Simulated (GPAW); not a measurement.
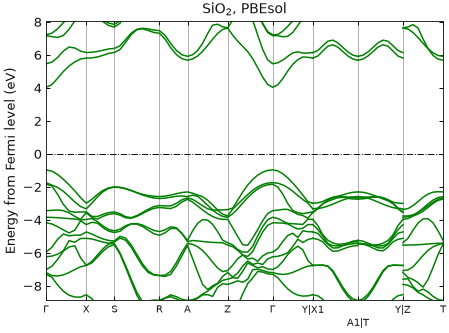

Band structure. Energies are counted from the Fermi level.

System: SiO₂, space group Cmmm (No. 65), 6 atoms in the primitive cell; a = 4.23 Å, b = 4.23 Å, c = 2.69 Å, α = 90.00°, β = 90.00°, γ = 91.15°.

Method: PBEsol, PAW data sets generated in the run's folder for this functional, no spin polarisation, no spin-orbit coupling, 4×4×7 k mesh, 800 eV cutoff, Fermi-Dirac smearing of 0.05 eV (GPAW 26.7.0).

Metal, semiconductor or insulator, and what is the gap?

Answer. An insulator. The gap along this path is 5.00 eV and direct: both edges lie at Γ.

How many bands meet at the valence-band top?

Answer. The top valence level at Γ is a single band, not degenerate (spin aside).

The cell is under a strain of −2 % (shear xy). LDA, GGA and most meta-GGA functionals understate gaps. The cell comes from a database of computed structures, and whether it is the stable form of this composition wasn't checked. In reduced coordinates of the cell that was run, X is (0.49, 0.49, 0), S is (0, 0.5, 0), R is (0, 0.5, 0.5), A is (0.49, 0.49, 0.5), Z is (0, 0, 0.5), Y is (−0.5, 0.5, 0), X1 is (−0.49, 0.51, 0), A1 is (−0.49, 0.51, 0.5) and T is (−0.5, 0.5, 0.5).

Timing: the PBEsol band structure behind this (6 atoms in its input) needed 3.3 min (wall time) on one thread of Intel Xeon at 2.5 GHz (Skylake/Cascade Lake). The host was shared with other jobs.
